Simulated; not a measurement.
Single-point calculation of Si

System: Si (2 atoms in the cell).
Method: DFT PBEsol, scalar-relativistic, plane waves, PAW, no spin polarisation.

The structure derives from a Materials Project entry. Figures and captions count atoms from 1; the log counts them from 0 in places.

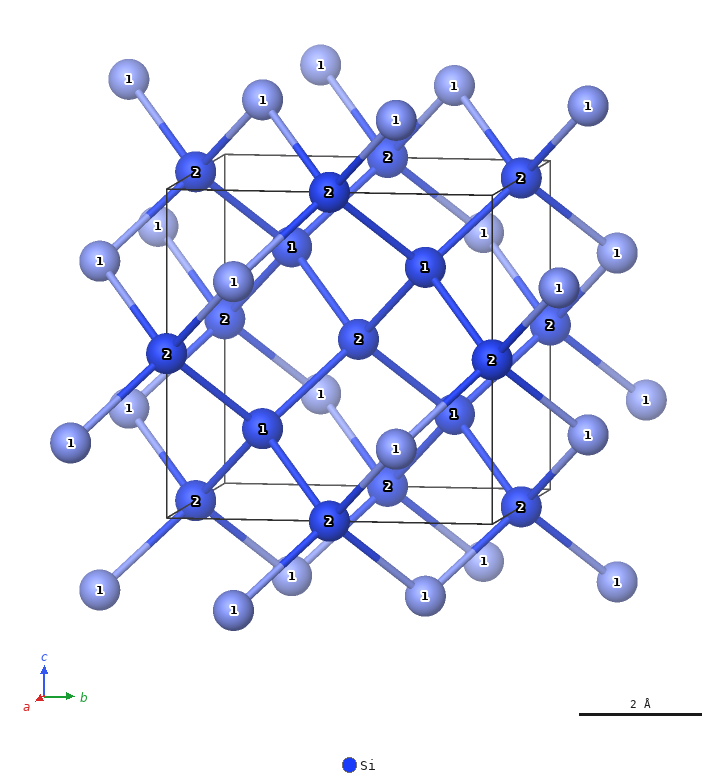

Fig. 1: The structure (ball-and-stick view of the cell 4 times as large as that of the calculation, set on its symmetry axes, seen slightly off an axis; neighbours outside the cell are drawn fainter; atoms are numbered from 1 in the order of the input). Near neighbours in the crystal (not all of them lie inside the picture): Si has 4 Si at 2.36 Å.

**Input file**
```yaml
crystal:
  lattice:
    - [0.0, 2.72185119, 2.72185119]
    - [2.72185119, 0.0, 2.72185119]
    - [2.72185119, 2.72185119, 0.0]
  atoms:
    - { symbol: Si, position: [0.75, 0.75, 0.75] }
    - { symbol: Si, position: [0.5, 0.5, 0.5] }
basis:
  ecutwfc: 420
kpoints:
  mp_grid: { grid: [6, 6, 6] }
hamiltonian:
  xc: pbesol
scf:
  occupations: { method: gaussian, width: 0.1 }
output:
  forces: true
  stress: true
  eigenvalues: true
```

Run as:
```bash
dft run input.yaml --threads 4 --pin off --max-ram 10240MiB --backend cpu --events-out ev --progress --plain --runs-dir out
```

**Log**
```
Engine: dft, aarch64-unknown-linux-gnu
Pseudopotentials: kind: paw
Pseudopotential: Si, paw, valence charge 4, recommended cutoff 420 eV (normal), Si.paw
Functional definition: PBEsol
  exchange = pbesol_x
  correlation = pbesol_c
Crystal: 2 atoms, lattice volume = 40.330 Å³
Basis set: ecut = 420 eV, 749 PW (Γ), exchange–correlation on 54×54×54 points (8 copies of the dense FFT grid, shifted against one another)
Bands: 8, of which v1, the nominal top of the filled ones, is band 4 counted from 1 (3 counted from 0)
Symmetry: 48 space group operations
Space group: Fd-3m (ITA 227), of the structure as read, at distance tolerance 3.4e-5 Å
k-points: 16 of 216
Non-local potential: Si, projectors of the file, l = 0: 2, l = 1: 2, l = 2: 2
PAW form: soft (Blöchl's): semilocal exchange-correlation on the pseudo side does not see the compensation charge
PAW frozen core: Si, regenerated for the run's functional, and the local potential with it (the file was generated under x = pbe(κ = 0.804, μ = 0.2195149727645171), c = pbe(β = 0.06672455060314922))
PAW one-centre angular grid: Si, 110 points (default); XC on 64 Gauss nodes
Initial density: superposition of atomic densities (neutral atoms: chi_scale 0, normalization atom), corrected by the library's trained network
Initial wavefunctions: pseudopotential atomic-orbital guess
Functional: x = pbesol(κ = 0.804, μ = 0.12345679012345678), c = pbesol(β = 0.046)
SCF iter   1: F=—  HF=-1242.959356 eV  |F-HF|=—  |Δ(HF+E_count)|=         —  Δρ=2.47e-3  dr2=2.72e-3  ethr=1.77e-3  ⟨swp⟩=5.4  Hψ=1093  notcnv=0
preconditioner: auto → none  [insulator: Δε(μ)=0.585 eV  Ē_g=9.390 eV  σ=0.100 eV  W_gap=1.00  n_scr=8 (ndim 8)  ℏωp=16.5 eV  f_vac=0.000  D(μ)=0.00/eV (n_scr^D=0)  ε∞_Penn≈4.1]
SCF iter   2: F=—  HF=-1242.959093 eV  |F-HF|=—  |Δ(HF+E_count)|=   2.63e-4  Δρ=9.63e-4  dr2=3.38e-4  ethr=3.40e-5  ⟨swp⟩=1.8  Hψ=290  notcnv=0
SCF iter   3: F=—  HF=-1242.959086 eV  |F-HF|=—  |Δ(HF+E_count)|=   6.84e-6  Δρ=1.54e-4  dr2=5.58e-6  ethr=4.23e-6  ⟨swp⟩=2.0  Hψ=192  notcnv=0
SCF iter   4: F=—  HF=-1242.959083 eV  |F-HF|=—  |Δ(HF+E_count)|=   3.11e-6  Δρ=1.29e-5  dr2=5.02e-8  ethr=6.98e-8  ⟨swp⟩=1.9  Hψ=173  notcnv=0
iter 5 did not close the SCF: its close was put off for the readings that it lacked (scf_convergence_deferred on its scf_iter line)
SCF iter   5: F=-1242.959083 eV  HF=-1242.959083 eV  |F-HF|=4.33e-10  |Δ(HF+E_count)|=   3.75e-9  Δρ=3.07e-6  dr2=2.08e-9  ethr=6.27e-10  ⟨swp⟩=2.0  Hψ=187  notcnv=0
SCF iter   6: F=-1242.959083 eV  HF=-1242.959083 eV  |F-HF|=1.46e-11  |Δ(HF+E_count)|=  6.27e-10  Δρ=3.78e-7  dr2=3.98e-11  ethr=2.60e-11  ⟨swp⟩=1.4  Hψ=388  notcnv=0
SCF 1 converged in 6 iterations: F = -1242.959083 eV  dr2 = 3.98e-11
  greatest PAW one-centre occupation: 0.635 electrons in one spin orbital (limit 2), on the Si atom at site 1 (counted from 0), in its partial waves of l = 0
SCF converged after 6 iterations
Free energy (F): -1242.959083 eV
Harris-Foulkes:  -1242.959083 eV  (|F-HF|=1.46e-11)
Internal energy: -1242.959083 eV  (E = F + TS)
E sigma→0 (E₀):  -1242.959083 eV
Entropy (-TS):   -0.000000 eV (-0.000 meV/atom)
Fermi energy:    6.410417 eV
--- Per-component energies (eV) ---
  E_band       = 8.416966
  E_kinetic    = 80.447048
  E_local      = -55.126620  (includes V_loc(G=0)·N_el)
  E_nonlocal   = 52.006136
  E_hartree    = 14.777370
  E_xc         = -109.246255
  E_vxc        = -93.522640  (∫ρ·V_xc dr)
  E_paw        = -997.893935  (= ΣΔE_a)
  E_vpaw       = -4.941741  (= ΣTr[D̂ρ^β])
  E_aug_tail   = 0.000012  (compensation charges beyond the density's cutoff)
  E_ewald      = -227.985960
  E_core_change = 0.063121  (= ΣΔE_core)
  E_smearing   = -0.000000  (= −TS)
  E_closure    = -0.000000  (closes the sum)
  Σ components = -1242.959083   (vs F -1242.959083, Δ=0.00e0)
--- Forces (eV/Å), atoms counted from 1 ---
  atom   1  Si    -0.00000000     0.00000000    -0.00000000
  atom   2  Si    -0.00000000     0.00000000    -0.00000000
  max |Σ_I F_I| component: 6.48e-17 eV/Å
--- Stress (GPa, compression-positive) ---
       -0.441901      -0.000000       0.000000
       -0.000000      -0.441901       0.000000
        0.000000      -0.000000      -0.441901
  P = ⅓ Tr σ = -0.4419 GPa (-4.419 kbar)
--- Band table (eV; the first three rows and the last of 16) ---
  k-point 0: bands = ["-5.8255", "6.1153", "6.1153", "6.1153", "8.6284", "8.6284", "8.6284", "9.3443"]
  k-point 1: bands = ["-5.4652", "3.7210", "5.6631", "5.6631", "8.3780", "9.2754", "9.2754", "11.4485"]
  k-point 2: bands = ["-4.4512", "0.7706", "5.1146", "5.1146", "7.7781", "9.5624", "9.5624", "13.7930"]
  k-point 15: bands = ["-1.5700", "-1.5700", "2.4497", "2.4497", "8.7713", "8.7713", "12.7849", "12.7849"]
```

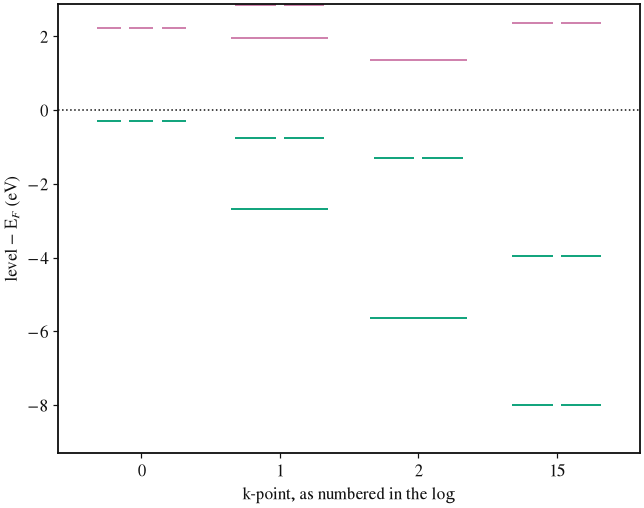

Fig. 2: Kohn–Sham levels near the Fermi level (dotted) at the few k-points that the log prints; levels within 0.02 eV of each other stand side by side. Among these points the highest filled and lowest empty levels are 1.66 eV apart; the gap on the full mesh, 0.60 eV, has an edge at a point that isn't printed.

**Summary**

```json
{"quantity": "outcome", "value": "converged"}
{"quantity": "space group (tolerance 0.01 Å)", "value": "Fd-3m (227)"}
{"quantity": "electrons treated", "value": "8"}
{"quantity": "free energy", "value": "−1242.9591 eV"}
{"quantity": "Fermi energy", "value": "6.410 eV"}
{"quantity": "gap on the k-point mesh", "value": "0.60 eV"}
{"quantity": "pressure", "value": "−0.44 GPa"}
{"quantity": "largest force (length of the vector)", "value": "under 0.001 eV/Å"}
{"quantity": "hardware", "value": "4 threads of Arm Neoverse V2, 24 GiB of memory available, shared host"}
{"quantity": "peak memory", "value": "0.26 GiB"}
```

Cost: the PBEsol single point behind this (2 atoms in its input) took 0.23 s of wall time on 4 threads of Arm Neoverse V2. The machine was shared with other jobs. The program was a development build.
